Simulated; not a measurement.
**La₂HfO₂: single-point calculation**

La₂HfO₂ (P-3m1, 5 atoms in the cell), computed with DFT, PBE, plane waves, PAW, no spin polarisation.

The structure was made by a generator, so it may or may not be a known phase. Some settings of this run were made unusual or wrong on purpose.

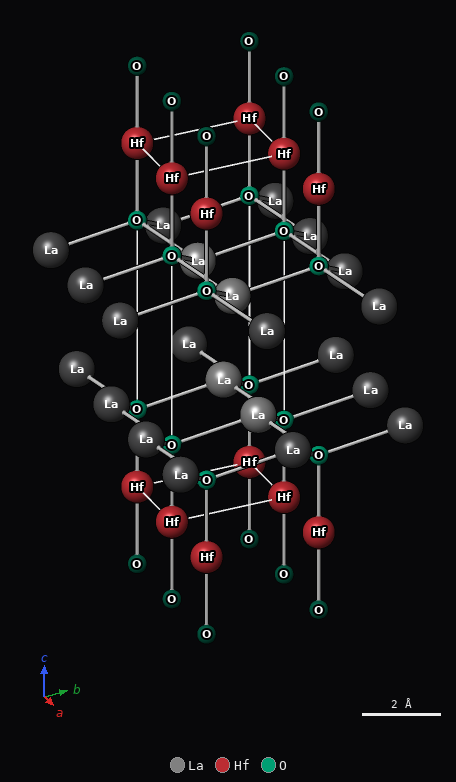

*The structure as given in the input (ball-and-stick view of the cell of the calculation, repeated 2 × 1 × 1, seen slightly off an axis; neighbours outside the cell are drawn fainter).*

Input
```yaml
crystal:
  lattice:
    - [3.9780823112, 0.0, 0.0]
    - [-1.9890411556, 3.4451203398, 0.0]
    - [0.0, 0.0, 9.1570439204]
  atoms:
    - { symbol: La, position: [0.3333333333, 0.6666666667, 0.2978759442] }
    - { symbol: La, position: [0.6666666667, 0.3333333333, 0.7021240558] }
    - { symbol: Hf, position: [0.0, 0.0, 0.0] }
    - { symbol: O, position: [0.0, 0.0, 0.2247563191] }
    - { symbol: O, position: [0.0, 0.0, 0.7752436809] }
basis:
  ecutwfc: "120 eV"
kpoints:
  mp_grid: { grid: [12, 12, 4] }
hamiltonian:
  xc: pbe
scf:
  occupations: { method: gaussian, width: 0.1 }
  max_iter: 60
output:
  forces: true
  eigenvalues: true
  stress: true
```

Run on 1 thread of Arm Neoverse V2, 24 GiB of memory available, shared host.

Run as:
```bash
dft run input.yaml --threads 1 --pin off --max-ram 2560MiB --backend cpu --events-out ev --progress --plain --runs-dir out
```

The program's output
```
Warning: basis.ecutwfc = 120 eV is below the records' recommended 420 eV, and the density's cutoff is lower with it unless basis.ecutrho_ratio is high enough to keep the records' density cutoff: compare with a run at a higher cutoff
Engine: dft, aarch64-unknown-linux-gnu
Pseudopotentials: kind: paw
Pseudopotential: La, paw, valence charge 11, recommended cutoff 420 eV (normal), La.paw
Pseudopotential: Hf, paw, valence charge 26, recommended cutoff 420 eV (normal), Hf.paw
Pseudopotential: O, paw, valence charge 6, recommended cutoff 420 eV (normal), O.paw
Functional definition: PBE
  parameter kappa = 0.804
  parameter beta = 0.06672455060314922
  exchange = pbe_x(kappa = kappa, mu = beta*pi^2/3)
  correlation = pbe_c(beta = beta)
Crystal: 5 atoms, lattice volume = 125.497 Å³
Basis set: ecut = 120 eV, 389 PW (Γ), exchange–correlation on 30×30×72 points (8 copies of the dense FFT grid, shifted against one another)
Bands: 36, of which v1, the nominal top of the filled ones, is band 30 counted from 1 (29 counted from 0)
Symmetry: 12 space group operations
Space group: P-3m1 (ITA 164), of the structure as read, at distance tolerance 5.0e-5 Å
k-points: 69 of 576
Non-local potential: La, projectors of the file, l = 0: 3, l = 1: 2, l = 2: 2, l = 3: 3
Non-local potential: Hf, projectors of the file, l = 0: 3, l = 1: 2, l = 2: 2, l = 3: 3
Non-local potential: O, projectors of the file, l = 0: 2, l = 1: 2, l = 2: 1
PAW form: soft (Blöchl's): semilocal exchange-correlation on the pseudo side does not see the compensation charge
PAW one-centre angular grid: La, 590 points (default); XC on 64 Gauss nodes
PAW one-centre angular grid: Hf, 590 points (default); XC on 64 Gauss nodes
PAW one-centre angular grid: O, 110 points (default); XC on 64 Gauss nodes
Initial density: superposition of atomic densities (neutral atoms: chi_scale 0, normalization atom), corrected by the library's trained network
Initial wavefunctions: pseudopotential atomic-orbital guess
Functional: x = pbe(κ = 0.804, μ = 0.2195149727645171), c = pbe(β = 0.06672455060314922)
SCF iter   1: F=—  HF=-29230.044850 eV  |F-HF|=—  |Δ(HF+E_count)|=         —  Δρ=3.32e-1  dr2=1.07e2  ethr=1.77e-3  ⟨swp⟩=6.7  Hψ=9945  notcnv=0
preconditioner: auto → Kerker (q_TF=auto, 2.413 Å⁻¹)  [metal: Δε(μ)=0.013 eV  Ē_g=11.611 eV  σ=0.100 eV  W_gap=0.07  n_scr=36 (ndim 8)  ℏωp=23.0 eV  f_vac=0.000  D(μ)=2.73/eV (n_scr^D=22)]
SCF iter   2: F=—  HF=-29179.521827 eV  |F-HF|=—  |Δ(HF+E_count)|=    5.05e1  Δρ=1.41e-1  dr2=1.31e1  ethr=1.77e-3  ⟨swp⟩=3.7  Hψ=7388  notcnv=0  defer=85
SCF iter   3: F=—  HF=-29169.913221 eV  |F-HF|=—  |Δ(HF+E_count)|=    9.61e0  Δρ=3.64e-2  dr2=1.94e0  ethr=1.77e-3  ⟨swp⟩=3.4  Hψ=5942  notcnv=0  defer=71
SCF iter   4: F=—  HF=-29169.420070 eV  |F-HF|=—  |Δ(HF+E_count)|=   4.93e-1  Δρ=4.75e-3  dr2=9.82e-2  ethr=1.77e-3  ⟨swp⟩=2.4  Hψ=5383  notcnv=0  defer=56
SCF iter   5: F=—  HF=-29169.406618 eV  |F-HF|=—  |Δ(HF+E_count)|=   1.35e-2  Δρ=1.72e-3  dr2=1.03e-2  ethr=1.64e-4  ⟨swp⟩=1.5  Hψ=2582  notcnv=0  defer=56
SCF iter   6: F=—  HF=-29169.404402 eV  |F-HF|=—  |Δ(HF+E_count)|=   2.22e-3  Δρ=4.24e-4  dr2=1.22e-3  ethr=1.72e-5  ⟨swp⟩=2.0  Hψ=3073  notcnv=0  defer=56
SCF iter   7: F=—  HF=-29169.404201 eV  |F-HF|=—  |Δ(HF+E_count)|=   2.01e-4  Δρ=9.82e-5  dr2=2.59e-5  ethr=2.03e-6  ⟨swp⟩=2.1  Hψ=2853  notcnv=0  defer=56
SCF iter   8: F=—  HF=-29169.403363 eV  |F-HF|=—  |Δ(HF+E_count)|=   8.39e-4  Δρ=4.91e-5  dr2=5.14e-6  ethr=4.32e-8  ⟨swp⟩=2.0  Hψ=4587  notcnv=0  defer=56
SCF iter   9: F=—  HF=-29169.403362 eV  |F-HF|=—  |Δ(HF+E_count)|=   3.79e-7  Δρ=1.32e-5  dr2=3.99e-7  ethr=8.57e-9  ⟨swp⟩=2.0  Hψ=3059  notcnv=0  defer=56
SCF iter  10: F=-29169.403362 eV  HF=-29169.403362 eV  |F-HF|=1.77e-8  |Δ(HF+E_count)|=   3.27e-8  Δρ=5.20e-6  dr2=4.22e-8  ethr=1.67e-10  ⟨swp⟩=9.9  Hψ=9902  notcnv=0
SCF 1 converged in 10 iterations: F = -29169.403362 eV  dr2 = 4.22e-8
  greatest PAW one-centre occupation: 1.145 electrons in one spin orbital (limit 2), on the La atom at site 1 (counted from 0), in its partial waves of l = 0
```

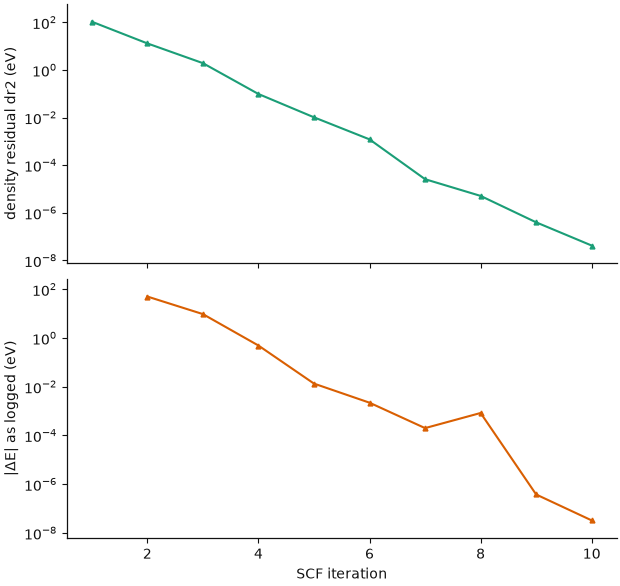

*Convergence of the self-consistent field: density residual dr2 and size of the energy change against the SCF iteration.*

The residual falls at every step.

```
SCF converged after 10 iterations
Free energy (F): -29169.403362 eV
Harris-Foulkes:  -29169.403362 eV  (|F-HF|=1.77e-8)
Internal energy: -29169.376390 eV  (E = F + TS)
E sigma→0 (E₀):  -29169.389876 eV
Entropy (-TS):   -0.026973 eV (-5.395 meV/atom)
Fermi energy:    11.419253 eV
--- Per-component energies (eV) ---
  E_band       = -789.562455
  E_kinetic    = 1280.624754
  E_local      = -10095.132738  (includes V_loc(G=0)·N_el)
  E_nonlocal   = -865.123078
  E_hartree    = 4423.896427
  E_xc         = -752.134638
  E_vxc        = -785.679528  (∫ρ·V_xc dr)
  E_paw        = -18217.274944  (= ΣΔE_a)
  E_vpaw       = 827.928660  (= ΣTr[D̂ρ^β])
  E_aug_tail   = 0.018537  (compensation charges beyond the density's cutoff)
  E_ewald      = -4944.250709
  E_smearing   = -0.026973  (= −TS)
  E_closure    = -0.000000  (closes the sum)
  Σ components = -29169.403362   (vs F -29169.403362, Δ=0.00e0)
--- Forces (eV/Å), atoms counted from 1 ---
  atom   1  La     0.00000000     0.00000000     0.49354781
  atom   2  La    -0.00000000    -0.00000000    -0.49354781
  atom   3  Hf     0.00000000     0.00000000     0.00000000
  atom   4  O     -0.00000000    -0.00000000    -2.49152918
  atom   5  O      0.00000000     0.00000000     2.49152918
  max |Σ_I F_I| component: 4.44e-16 eV/Å
--- Stress (GPa, compression-positive) ---
       27.234231      -0.000000       0.000000
       -0.000000      27.234231       0.000000
        0.000000       0.000000     -14.351491
  P = ⅓ Tr σ = 13.3723 GPa (133.723 kbar)
--- Band table (eV; the first three rows and the last of 69) ---
  k-point 0: bands = ["-64.4852", "-30.7501", "-30.2147", "-30.1392", "-30.1392", "-30.0339", "-29.8131", "-29.8131", "-27.6018", "-27.3785", "-27.3785", "-21.6165", "-21.5359", "-15.8126", "-15.3648", "-5.7783", "-5.7783", "-5.7590", "-5.7590", "-5.6899", "-5.4933", "4.2718", "4.2718", "4.8125", "5.0103", "5.0103", "6.2456", "7.9415", "10.4004", "11.1035", "11.1035", "12.0743", "12.5346", "12.5346", "13.0566", "13.9006"]
  k-point 1: bands = ["-64.1999", "-30.8074", "-30.2880", "-30.2880", "-30.1237", "-29.0271", "-29.0271", "-29.0212", "-27.4556", "-27.0046", "-27.0046", "-21.6201", "-21.4834", "-15.7771", "-15.3067", "-5.7757", "-5.7757", "-5.7572", "-5.7572", "-5.6780", "-5.4920", "4.2116", "4.2116", "4.9601", "5.2335", "5.2335", "6.5927", "8.0181", "10.1956", "11.1803", "11.1803", "12.0590", "12.5975", "12.5975", "13.1844", "14.0212"]
  k-point 2: bands = ["-64.4193", "-30.8246", "-30.6185", "-30.6185", "-30.1448", "-30.1371", "-29.0288", "-29.0288", "-27.7698", "-27.1890", "-27.1890", "-21.6687", "-21.4868", "-15.6982", "-15.6788", "-5.7694", "-5.7694", "-5.7658", "-5.7658", "-5.6789", "-5.4996", "3.9329", "4.1617", "4.1617", "5.2442", "5.2442", "6.6550", "8.0507", "9.9647", "11.1375", "11.1375", "11.9477", "12.4911", "12.4911", "13.2215", "14.1186"]
  k-point 68: bands = ["-63.8882", "-29.7577", "-29.3220", "-29.3220", "-29.2480", "-29.2480", "-28.9150", "-28.6084", "-27.7598", "-26.8086", "-26.8086", "-21.1855", "-21.1855", "-16.3904", "-15.8572", "-6.3586", "-6.3586", "-5.6505", "-5.6505", "-5.3948", "-5.3761", "4.8427", "5.9940", "5.9940", "6.3061", "6.3061", "6.3697", "10.8113", "10.8113", "11.1987", "11.1987", "12.2812", "12.4875", "12.4875", "12.6078", "13.4944"]
```

What the run reported

- outcome: converged
- space group (tolerance 0.01 Å): P-3m1 (164)
- electrons treated: 60
- free energy: −29169.4034 eV
- Fermi energy: 11.419 eV
- gap on the k-point mesh: none (metallic)
- pressure: 13.37 GPa
- largest force (length of the vector): 2.492 eV/Å
- wall time: 3.8 s
- peak memory: 0.35 GiB

What went wrong

The input was spoiled on purpose: a cutoff far too low (`basis.ecutwfc`). The plane-wave basis is far from complete, so energies, forces and above all the stress are wrong. The run converged all the same; its numbers are those of the faulty input and shouldn't be used. Warnings of the run: the cutoff is below the recommended one.
